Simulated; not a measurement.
# CaMg: a line through a two-coordinate scan

One line of a two-coordinate grid on CaMg (Pm-3m, No. 221; 2 atoms in the cell): equal normal strain along x and y is varied, at engineering shear strain xy = −6 %.

Computed with an electronic-structure code (DFT PBEsol, scalar-relativistic, plane waves, PAW, unless a step's input says otherwise).

1 further run of the same task is left out (set aside as unsound or not needed).

**1. The starting structure**

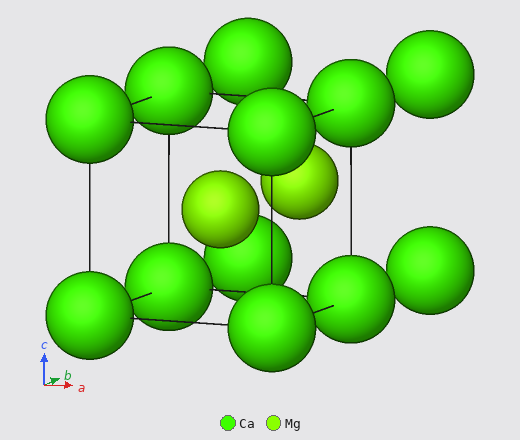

Start, viewed slightly off an axis; calcium green, magnesium green. 1×2×1 cells are drawn. Atoms on the faces are drawn again on the opposite ones.

Coordinates:

```xyz
2
Lattice="3.9238 0.0000 0.0000 0.0000 3.9238 0.0000 0.0000 0.0000 3.9238" Properties=species:S:1:pos:R:3 pbc="T T T"
Ca    0.0000    0.0000    0.0000
Mg    1.9619    1.9619    1.9619
```

It goes back to an entry of the Materials Project, which need not be the stable form.

This cell was relaxed beforehand with the same method: volume 30.21 Å³/atom, gap on the mesh none (metal).

**2. The scan**

The energy is mapped over two homogeneous strains (x along [1 0 0], y along [0 1 0], z along [0 0 1] of the conventional cell).

- engineering shear strain xy: 9 values from −8 to 8 %
- equal normal strain along x and y: 9 values from −11.00 to 11.00 %

Nothing else is relaxed (symmetry fixes all fractional coordinates). Energies count from the relaxed crystal. Points are written as (first, second).

**3. The run at (−6 %, −11.00 %)**

input.yaml reads:

```yaml
crystal:
  lattice:
    - [3.4921552249, -0.1177130975, 0.0]
    - [-0.1177130975, 3.4921552249, 0.0]
    - [0.0, 0.0, 3.9237699156]
  atoms:
    - { symbol: Ca, position: [0.0, 0.0, 0.0] }
    - { symbol: Mg, position: [0.5, 0.5, 0.5] }
basis:
  ecutwfc: 520.0
kpoints:
  mp_grid: { grid: [12, 12, 12] }
hamiltonian:
  xc: pbesol
scf:
  occupations: { method: gaussian, width: 0.15 }
output:
  forces: true
  stress: true
  eigenvalues: true
```

Command:

```sh
$ dft run input.yaml --threads 1 --pin off --max-ram 2048MiB --backend cpu --events-out ev --progress --plain --runs-dir out
```

Standard output, shortened:

```text
Warning: RAYON_NUM_THREADS=1 ignored (pool sized by the plan → 1); use --threads N
[...]
Pseudopotentials: kind: paw
Pseudopotential: Ca, paw, valence charge 10, recommended cutoff 420 eV (normal), Ca.paw
Pseudopotential: Mg, paw, valence charge 10, recommended cutoff 420 eV (normal), Mg.paw
Functional definition: PBEsol
[...]
Crystal: 2 atoms, lattice volume = 47.797 Å³
Basis set: ecut = 520 eV, 1283 PW (Γ), exchange–correlation on 54×54×60 points (8 copies of the dense FFT grid, shifted against one another)
Bands: 14, of which v1, the nominal top of the filled ones, is band 10 counted from 1 (9 counted from 0)
Symmetry: 8 space group operations
Space group: Cmmm (ITA 65), of the structure as read, at distance tolerance 3.6e-5 Å
k-points: 301 of 1728
[...]
SCF iter   1: F=—  HF=-3705.627163 eV  |F-HF|=—  |Δ(HF+E_count)|=         —  Δρ=2.97e-3  dr2=4.13e-3  ethr=1.77e-3  ⟨swp⟩=5.8  Hψ=25324  notcnv=0
[...]
SCF iter   6: F=-3705.624967 eV  HF=-3705.624967 eV  |F-HF|=2.71e-10  |Δ(HF+E_count)|=   2.26e-9  Δρ=1.63e-6  dr2=8.36e-10  ethr=1.22e-10  ⟨swp⟩=2.0  Hψ=14177  notcnv=0
[...]
SCF converged after 6 iterations
Free energy (F): -3705.624967 eV
[...]
E sigma→0 (E₀):  -3705.616183 eV
Entropy (-TS):   -0.017568 eV (-8.784 meV/atom)
Fermi energy:    7.450592 eV
[...]
--- Forces (eV/Å), atoms counted from 1 ---
  atom   1  Ca     0.00000000     0.00000000     0.00000000
  atom   2  Mg     0.00000000     0.00000000     0.00000000
[...]
--- Stress (GPa, compression-positive) ---
        9.780436       2.085316       0.000000
        2.085316       9.780436       0.000000
        0.000000       0.000000       9.018854
  P = ⅓ Tr σ = 9.5266 GPa (95.266 kbar)
--- Band table (eV; the first three rows and the last of 301) ---
  k-point 0: bands = ["-67.6147", "-34.5705", "-34.5625", "-34.5411", "-33.2289", "-14.3378", "-14.2837", "-14.2506", "1.6497", "8.0117", "8.4627", "11.0441", "11.7493", "12.0085"]
[...]
```

It took 3.9 s on 1 thread of AMD EPYC 9R45 (Zen 5), shared host; peak memory 0.59 GiB.

Energy on the map's scale: 174 meV/atom.

**4. Point (−6 %, −8.25 %)**

input.yaml, as its differences from that of step 3:

```diff
@@ -2,4 +2,4 @@
   lattice:
-    - [3.4921552249, -0.1177130975, 0.0]
-    - [-0.1177130975, 3.4921552249, 0.0]
+    - [3.6000588976, -0.1177130975, 0.0]
+    - [-0.1177130975, 3.6000588976, 0.0]
     - [0.0, 0.0, 3.9237699156]
```

Command:

```sh
$ dft run input.yaml --threads 1 --pin off --max-ram 2048MiB --backend cpu --events-out ev --progress --plain --runs-dir out
```

Standard output, shortened:

```text
[...]
SCF converged after 6 iterations
Free energy (F): -3705.778124 eV
[...]
E sigma→0 (E₀):  -3705.769276 eV
Entropy (-TS):   -0.017695 eV (-8.847 meV/atom)
Fermi energy:    6.898237 eV
[...]
--- Forces (eV/Å), atoms counted from 1 ---
  atom   1  Ca    -0.00000000     0.00000000     0.00000000
  atom   2  Mg     0.00000000     0.00000000    -0.00000000
[...]
--- Stress (GPa, compression-positive) ---
        6.544755       1.959292      -0.000000
        1.959292       6.544755       0.000000
       -0.000000       0.000000       6.030674
  P = ⅓ Tr σ = 6.3734 GPa (63.734 kbar)
--- Band table (eV; the first three rows and the last of 301) ---
  k-point 0: bands = ["-68.2643", "-35.2196", "-35.2093", "-35.1929", "-33.9226", "-15.0173", "-14.9895", "-14.9602", "1.2466", "7.5993", "7.9146", "10.6260", "11.0633", "11.2996"]
[...]
```

Wall time 4.2 s (1 thread of AMD EPYC 9R45 (Zen 5), shared host); peak memory 0.6 GiB.

On the map this point reads 97 meV/atom.

**5. Grid point (−6 %, −5.50 %)**

input.yaml, as its differences from that of step 4:

```diff
@@ -2,4 +2,4 @@
   lattice:
-    - [3.6000588976, -0.1177130975, 0.0]
-    - [-0.1177130975, 3.6000588976, 0.0]
+    - [3.7079625702, -0.1177130975, 0.0]
+    - [-0.1177130975, 3.7079625702, 0.0]
     - [0.0, 0.0, 3.9237699156]
```

Command:

```sh
$ dft run input.yaml --threads 1 --pin off --max-ram 2048MiB --backend cpu --events-out ev --progress --plain --runs-dir out
```

Standard output, shortened:

```text
Warning: RAYON_NUM_THREADS=1 ignored (pool sized by the plan → 1); use --threads N
[...]
Pseudopotentials: kind: paw
Pseudopotential: Ca, paw, valence charge 10, recommended cutoff 420 eV (normal), Ca.paw
Pseudopotential: Mg, paw, valence charge 10, recommended cutoff 420 eV (normal), Mg.paw
Functional definition: PBEsol
[...]
Crystal: 2 atoms, lattice volume = 53.893 Å³
Basis set: ecut = 520 eV, 1437 PW (Γ), exchange–correlation on 60×60×60 points (8 copies of the dense FFT grid, shifted against one another)
Bands: 14, of which v1, the nominal top of the filled ones, is band 10 counted from 1 (9 counted from 0)
Symmetry: 8 space group operations
Space group: Cmmm (ITA 65), of the structure as read, at distance tolerance 3.8e-5 Å
k-points: 301 of 1728
[...]
SCF iter   1: F=—  HF=-3705.880427 eV  |F-HF|=—  |Δ(HF+E_count)|=         —  Δρ=2.35e-3  dr2=2.90e-3  ethr=1.77e-3  ⟨swp⟩=5.7  Hψ=25372  notcnv=0
[...]
SCF iter   6: F=-3705.878986 eV  HF=-3705.878986 eV  |F-HF|=1.53e-10  |Δ(HF+E_count)|=   1.73e-8  Δρ=2.52e-6  dr2=2.23e-9  ethr=3.15e-10  ⟨swp⟩=2.8  Hψ=16299  notcnv=0
[...]
SCF converged after 6 iterations
Free energy (F): -3705.878986 eV
[...]
E sigma→0 (E₀):  -3705.869927 eV
Entropy (-TS):   -0.018118 eV (-9.059 meV/atom)
Fermi energy:    6.389182 eV
[...]
--- Forces (eV/Å), atoms counted from 1 ---
  atom   1  Ca    -0.00000000     0.00000000     0.00000000
  atom   2  Mg     0.00000000    -0.00000000    -0.00000000
[...]
--- Stress (GPa, compression-positive) ---
        3.884642       1.842411      -0.000000
        1.842411       3.884642       0.000000
       -0.000000       0.000000       3.659485
  P = ⅓ Tr σ = 3.8096 GPa (38.096 kbar)
--- Band table (eV; the first three rows and the last of 301) ---
  k-point 0: bands = ["-68.8721", "-35.8262", "-35.8154", "-35.8029", "-34.5743", "-15.6562", "-15.6465", "-15.6211", "0.8849", "7.2100", "7.4077", "10.2534", "10.4315", "10.6458"]
[...]
```

Run time: 4.6 s. Hardware: 1 thread of AMD EPYC 9R45 (Zen 5), shared host; peak memory 0.62 GiB.

Energy on the map's scale: 47 meV/atom.

**6. Point (−6 %, −2.75 %)**

input.yaml, as its differences from that of step 5:

```diff
@@ -2,4 +2,4 @@
   lattice:
-    - [3.7079625702, -0.1177130975, 0.0]
-    - [-0.1177130975, 3.7079625702, 0.0]
+    - [3.8158662429, -0.1177130975, 0.0]
+    - [-0.1177130975, 3.8158662429, 0.0]
     - [0.0, 0.0, 3.9237699156]
```

Command:

```sh
$ dft run input.yaml --threads 1 --pin off --max-ram 2048MiB --backend cpu --events-out ev --progress --plain --runs-dir out
```

Standard output, shortened:

```text
[...]
SCF converged after 6 iterations
Free energy (F): -3705.935214 eV
[...]
E sigma→0 (E₀):  -3705.925810 eV
Entropy (-TS):   -0.018808 eV (-9.404 meV/atom)
Fermi energy:    5.916538 eV
[...]
--- Forces (eV/Å), atoms counted from 1 ---
  atom   1  Ca    -0.00000000     0.00000000     0.00000000
  atom   2  Mg     0.00000000     0.00000000    -0.00000000
[...]
--- Stress (GPa, compression-positive) ---
        1.751067       1.737805      -0.000000
        1.737805       1.751067       0.000000
       -0.000000       0.000000       1.762094
  P = ⅓ Tr σ = 1.7547 GPa (17.547 kbar)
--- Band table (eV; the first three rows and the last of 301) ---
  k-point 0: bands = ["-69.4394", "-36.3915", "-36.3815", "-36.3722", "-35.1893", "-16.2617", "-16.2601", "-16.2404", "0.5595", "6.8373", "6.9374", "9.8456", "9.9203", "10.0077"]
[...]
```

Run time: 5.4 s. Hardware: 1 thread of AMD EPYC 9R45 (Zen 5), shared host; peak memory 0.63 GiB.

That is 19 meV/atom from the zero.

**7. The run at (−6 %, 0.00 %)**

input.yaml, as its differences from that of step 6:

```diff
@@ -2,4 +2,4 @@
   lattice:
-    - [3.8158662429, -0.1177130975, 0.0]
-    - [-0.1177130975, 3.8158662429, 0.0]
+    - [3.9237699156, -0.1177130975, 0.0]
+    - [-0.1177130975, 3.9237699156, 0.0]
     - [0.0, 0.0, 3.9237699156]
```

Command:

```sh
$ dft run input.yaml --threads 1 --pin off --max-ram 2048MiB --backend cpu --events-out ev --progress --plain --runs-dir out
```

Standard output, shortened:

```text
Warning: RAYON_NUM_THREADS=1 ignored (pool sized by the plan → 1); use --threads N
[...]
Pseudopotentials: kind: paw
Pseudopotential: Ca, paw, valence charge 10, recommended cutoff 420 eV (normal), Ca.paw
Pseudopotential: Mg, paw, valence charge 10, recommended cutoff 420 eV (normal), Mg.paw
Functional definition: PBEsol
[...]
Crystal: 2 atoms, lattice volume = 60.356 Å³
Basis set: ecut = 520 eV, 1643 PW (Γ), exchange–correlation on 60×60×60 points (8 copies of the dense FFT grid, shifted against one another)
Bands: 14, of which v1, the nominal top of the filled ones, is band 10 counted from 1 (9 counted from 0)
Symmetry: 8 space group operations
Space group: Cmmm (ITA 65), of the structure as read, at distance tolerance 3.9e-5 Å
k-points: 301 of 1728
[...]
SCF iter   1: F=—  HF=-3705.954916 eV  |F-HF|=—  |Δ(HF+E_count)|=         —  Δρ=1.91e-3  dr2=1.91e-3  ethr=1.77e-3  ⟨swp⟩=5.8  Hψ=25627  notcnv=0
[...]
SCF iter   6: F=-3705.954010 eV  HF=-3705.954010 eV  |F-HF|=6.24e-9  |Δ(HF+E_count)|=   5.89e-9  Δρ=4.87e-6  dr2=1.36e-8  ethr=5.00e-10  ⟨swp⟩=5.1  Hψ=18687  notcnv=0
[...]
SCF converged after 6 iterations
Free energy (F): -3705.954010 eV
[...]
E sigma→0 (E₀):  -3705.944263 eV
Entropy (-TS):   -0.019493 eV (-9.747 meV/atom)
Fermi energy:    5.479993 eV
[...]
--- Forces (eV/Å), atoms counted from 1 ---
  atom   1  Ca    -0.00000000     0.00000000    -0.00000000
  atom   2  Mg    -0.00000000    -0.00000000     0.00000000
[...]
--- Stress (GPa, compression-positive) ---
        0.056853       1.624245      -0.000000
        1.624245       0.056853       0.000000
       -0.000000       0.000000       0.235047
  P = ⅓ Tr σ = 0.1163 GPa (1.163 kbar)
--- Band table (eV; the first three rows and the last of 301) ---
  k-point 0: bands = ["-69.9690", "-36.9190", "-36.9104", "-36.9036", "-35.7704", "-16.8395", "-16.8320", "-16.8225", "0.2659", "6.4765", "6.5005", "9.2998", "9.3466", "9.4720"]
[...]
```

Wall time 4.8 s (1 thread of AMD EPYC 9R45 (Zen 5), shared host); peak memory 0.65 GiB.

Energy on the map's scale: 9 meV/atom.

**8. Grid point (−6 %, 2.75 %)**

input.yaml, as its differences from that of step 7:

```diff
@@ -2,4 +2,4 @@
   lattice:
-    - [3.9237699156, -0.1177130975, 0.0]
-    - [-0.1177130975, 3.9237699156, 0.0]
+    - [4.0316735883, -0.1177130975, 0.0]
+    - [-0.1177130975, 4.0316735883, 0.0]
     - [0.0, 0.0, 3.9237699156]
```

Command:

```sh
$ dft run input.yaml --threads 1 --pin off --max-ram 2048MiB --backend cpu --events-out ev --progress --plain --runs-dir out
```

Standard output, shortened:

```text
Warning: RAYON_NUM_THREADS=1 ignored (pool sized by the plan → 1); use --threads N
[...]
Pseudopotentials: kind: paw
Pseudopotential: Ca, paw, valence charge 10, recommended cutoff 420 eV (normal), Ca.paw
Pseudopotential: Mg, paw, valence charge 10, recommended cutoff 420 eV (normal), Mg.paw
Functional definition: PBEsol
[...]
Crystal: 2 atoms, lattice volume = 63.724 Å³
Basis set: ecut = 520 eV, 1739 PW (Γ), exchange–correlation on 60×60×60 points (8 copies of the dense FFT grid, shifted against one another)
Bands: 14, of which v1, the nominal top of the filled ones, is band 10 counted from 1 (9 counted from 0)
Symmetry: 8 space group operations
Space group: Cmmm (ITA 65), of the structure as read, at distance tolerance 4.0e-5 Å
k-points: 301 of 1728
[...]
SCF iter   1: F=—  HF=-3705.942129 eV  |F-HF|=—  |Δ(HF+E_count)|=         —  Δρ=1.82e-3  dr2=1.85e-3  ethr=1.77e-3  ⟨swp⟩=5.8  Hψ=25752  notcnv=0
[...]
SCF iter   6: F=-3705.941306 eV  HF=-3705.941306 eV  |F-HF|=7.19e-9  |Δ(HF+E_count)|=   8.24e-8  Δρ=4.44e-6  dr2=1.58e-8  ethr=5.00e-10  ⟨swp⟩=5.5  Hψ=20775  notcnv=0
[...]
SCF converged after 6 iterations
Free energy (F): -3705.941306 eV
[...]
E sigma→0 (E₀):  -3705.931525 eV
Entropy (-TS):   -0.019562 eV (-9.781 meV/atom)
Fermi energy:    5.080375 eV
[...]
--- Forces (eV/Å), atoms counted from 1 ---
  atom   1  Ca     0.00000000    -0.00000000    -0.00000000
  atom   2  Mg     0.00000000    -0.00000000    -0.00000000
[...]
--- Stress (GPa, compression-positive) ---
       -1.303476       1.469335      -0.000000
        1.469335      -1.303476       0.000000
       -0.000000       0.000000      -0.952210
  P = ⅓ Tr σ = -1.1864 GPa (-11.864 kbar)
--- Band table (eV; the first three rows and the last of 301) ---
  k-point 0: bands = ["-70.4640", "-37.4119", "-37.4050", "-37.4003", "-36.3191", "-17.3831", "-17.3726", "-17.3701", "0.0001", "6.0939", "6.1247", "8.7324", "8.7899", "8.7903"]
[...]
```

Wall time 5.1 s (1 thread of AMD EPYC 9R45 (Zen 5), shared host); peak memory 0.66 GiB.

On the map this point reads 16 meV/atom.

**9. Grid point (−6 %, 5.50 %)**

input.yaml, as its differences from that of step 8:

```diff
@@ -2,4 +2,4 @@
   lattice:
-    - [4.0316735883, -0.1177130975, 0.0]
-    - [-0.1177130975, 4.0316735883, 0.0]
+    - [4.139577261, -0.1177130975, 0.0]
+    - [-0.1177130975, 4.139577261, 0.0]
     - [0.0, 0.0, 3.9237699156]
```

Command:

```sh
$ dft run input.yaml --threads 1 --pin off --max-ram 2048MiB --backend cpu --events-out ev --progress --plain --runs-dir out
```

Standard output, shortened:

```text
Warning: RAYON_NUM_THREADS=1 ignored (pool sized by the plan → 1); use --threads N
[...]
Pseudopotentials: kind: paw
Pseudopotential: Ca, paw, valence charge 10, recommended cutoff 420 eV (normal), Ca.paw
Pseudopotential: Mg, paw, valence charge 10, recommended cutoff 420 eV (normal), Mg.paw
Functional definition: PBEsol
[...]
Crystal: 2 atoms, lattice volume = 67.184 Å³
Basis set: ecut = 520 eV, 1815 PW (Γ), exchange–correlation on 64×64×60 points (8 copies of the dense FFT grid, shifted against one another)
Bands: 14, of which v1, the nominal top of the filled ones, is band 10 counted from 1 (9 counted from 0)
Symmetry: 8 space group operations
Space group: Cmmm (ITA 65), of the structure as read, at distance tolerance 4.1e-5 Å
k-points: 301 of 1728
[...]
SCF iter   1: F=—  HF=-3705.902388 eV  |F-HF|=—  |Δ(HF+E_count)|=         —  Δρ=1.76e-3  dr2=1.90e-3  ethr=1.77e-3  ⟨swp⟩=5.9  Hψ=25958  notcnv=0
[...]
SCF iter   6: F=-3705.901602 eV  HF=-3705.901602 eV  |F-HF|=1.57e-8  |Δ(HF+E_count)|=   1.96e-7  Δρ=4.82e-6  dr2=2.52e-8  ethr=5.00e-10  ⟨swp⟩=6.1  Hψ=21261  notcnv=0
[...]
SCF converged after 6 iterations
Free energy (F): -3705.901602 eV
[...]
E sigma→0 (E₀):  -3705.891925 eV
Entropy (-TS):   -0.019353 eV (-9.677 meV/atom)
Fermi energy:    4.712377 eV
[...]
--- Forces (eV/Å), atoms counted from 1 ---
  atom   1  Ca    -0.00000000     0.00000000     0.00000000
  atom   2  Mg     0.00000000    -0.00000000     0.00000000
[...]
--- Stress (GPa, compression-positive) ---
       -2.410981       1.283846       0.000000
        1.283846      -2.410981       0.000000
        0.000000       0.000000      -1.798080
  P = ⅓ Tr σ = -2.2067 GPa (-22.067 kbar)
--- Band table (eV; the first three rows and the last of 301) ---
  k-point 0: bands = ["-70.9280", "-37.8742", "-37.8685", "-37.8657", "-36.8369", "-17.8950", "-17.8856", "-17.8826", "-0.2414", "5.7148", "5.7795", "8.0828", "8.1611", "8.2699"]
[...]
```

Run time: 5.8 s. Hardware: 1 thread of AMD EPYC 9R45 (Zen 5), shared host; peak memory 0.67 GiB.

On the map this point reads 36 meV/atom.

**10. The run at (−6 %, 8.25 %)**

input.yaml, as its differences from that of step 9:

```diff
@@ -2,4 +2,4 @@
   lattice:
-    - [4.139577261, -0.1177130975, 0.0]
-    - [-0.1177130975, 4.139577261, 0.0]
+    - [4.2474809336, -0.1177130975, 0.0]
+    - [-0.1177130975, 4.2474809336, 0.0]
     - [0.0, 0.0, 3.9237699156]
```

Command:

```sh
$ dft run input.yaml --threads 1 --pin off --max-ram 2048MiB --backend cpu --events-out ev --progress --plain --runs-dir out
```

Standard output, shortened:

```text
[...]
SCF converged after 6 iterations
Free energy (F): -3705.838602 eV
[...]
E sigma→0 (E₀):  -3705.828689 eV
Entropy (-TS):   -0.019825 eV (-9.913 meV/atom)
Fermi energy:    4.370741 eV
[...]
--- Forces (eV/Å), atoms counted from 1 ---
  atom   1  Ca     0.00000000     0.00000000     0.00000000
  atom   2  Mg    -0.00000000     0.00000000     0.00000000
[...]
--- Stress (GPa, compression-positive) ---
       -3.301797       1.094210       0.000000
        1.094210      -3.301797       0.000000
        0.000000       0.000000      -2.360926
  P = ⅓ Tr σ = -2.9882 GPa (-29.882 kbar)
--- Band table (eV; the first three rows and the last of 301) ---
  k-point 0: bands = ["-71.3633", "-38.3081", "-38.3034", "-38.3024", "-37.3256", "-18.3777", "-18.3719", "-18.3638", "-0.4614", "5.3607", "5.4392", "7.4348", "7.6285", "7.6311"]
[...]
```

It took 5.8 s on 1 thread of AMD EPYC 9R45 (Zen 5), shared host; peak memory 0.69 GiB.

That is 67 meV/atom from the zero.

**11. Point (−6 %, 11.00 %)**

input.yaml, as its differences from that of step 10:

```diff
@@ -2,4 +2,4 @@
   lattice:
-    - [4.2474809336, -0.1177130975, 0.0]
-    - [-0.1177130975, 4.2474809336, 0.0]
+    - [4.3553846063, -0.1177130975, 0.0]
+    - [-0.1177130975, 4.3553846063, 0.0]
     - [0.0, 0.0, 3.9237699156]
```

Command:

```sh
$ dft run input.yaml --threads 1 --pin off --max-ram 2048MiB --backend cpu --events-out ev --progress --plain --runs-dir out
```

Standard output, shortened:

```text
[...]
SCF converged after 6 iterations
Free energy (F): -3705.755995 eV
[...]
E sigma→0 (E₀):  -3705.745436 eV
Entropy (-TS):   -0.021118 eV (-10.559 meV/atom)
Fermi energy:    4.053360 eV
[...]
--- Forces (eV/Å), atoms counted from 1 ---
  atom   1  Ca     0.00000000     0.00000000     0.00000000
  atom   2  Mg     0.00000000    -0.00000000    -0.00000000
[...]
--- Stress (GPa, compression-positive) ---
       -3.984378       0.914802      -0.000000
        0.914802      -3.984378       0.000000
       -0.000000       0.000000      -2.747897
  P = ⅓ Tr σ = -3.5722 GPa (-35.722 kbar)
--- Band table (eV; the first three rows and the last of 301) ---
  k-point 0: bands = ["-71.7719", "-38.7155", "-38.7121", "-38.7117", "-37.7873", "-18.8335", "-18.8310", "-18.8182", "-0.6625", "5.0294", "5.1024", "6.8404", "7.0433", "7.1314"]
[...]
```

Wall time 6 s (1 thread of AMD EPYC 9R45 (Zen 5), shared host); peak memory 0.71 GiB.

On the map this point reads 108 meV/atom.

**12. What came out**

```
equal normal strain along x and y (%)  step  energy (meV/atom)  slope (meV/atom per %)  pressure (GPa)
                               −11.00     3                174                   −33.1             9.5
                                −8.25     4                 97                   −22.9             6.4
                                −5.50     5                 47                   −14.0             3.8
                                −2.75     6                 19                    −6.6             1.8
                                 0.00     7                  9                    −0.4             0.1
                                 2.75     8                 16                     4.9            −1.2
                                 5.50     9                 36                     9.4            −2.2
                                 8.25    10                 67                    13.4            −3.0
                                11.00    11                108                    16.6            −3.6
```

Energies count from the relaxed crystal. Slopes come from the forces (and the stress, where the cell changes), not from differences of energies.

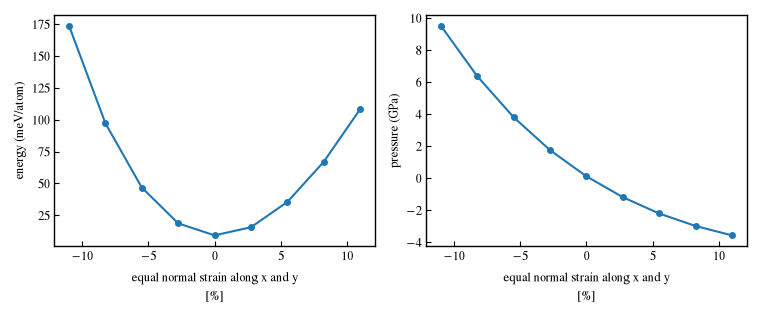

Energy and pressure along the line.

**Reading.** Along the line the energy is lowest at 0.00 %, 9 meV/atom from the zero. A fit to energies and slopes at the lowest point and its two neighbours puts the minimum at 0.193 %, with a curvature of about 2.1 meV/atom per %². Divided by the reference volume, that is a stiffness of about 110 GPa for this pattern of strain. The well is lopsided: two grid steps out, the energy rises by 38 meV/atom towards smaller values and 26 meV/atom towards larger ones. The highest point computed, at −11.00 %, lies 165 meV/atom above the lowest. This is one cut through a surface in two coordinates; the map's lowest point lies off it.
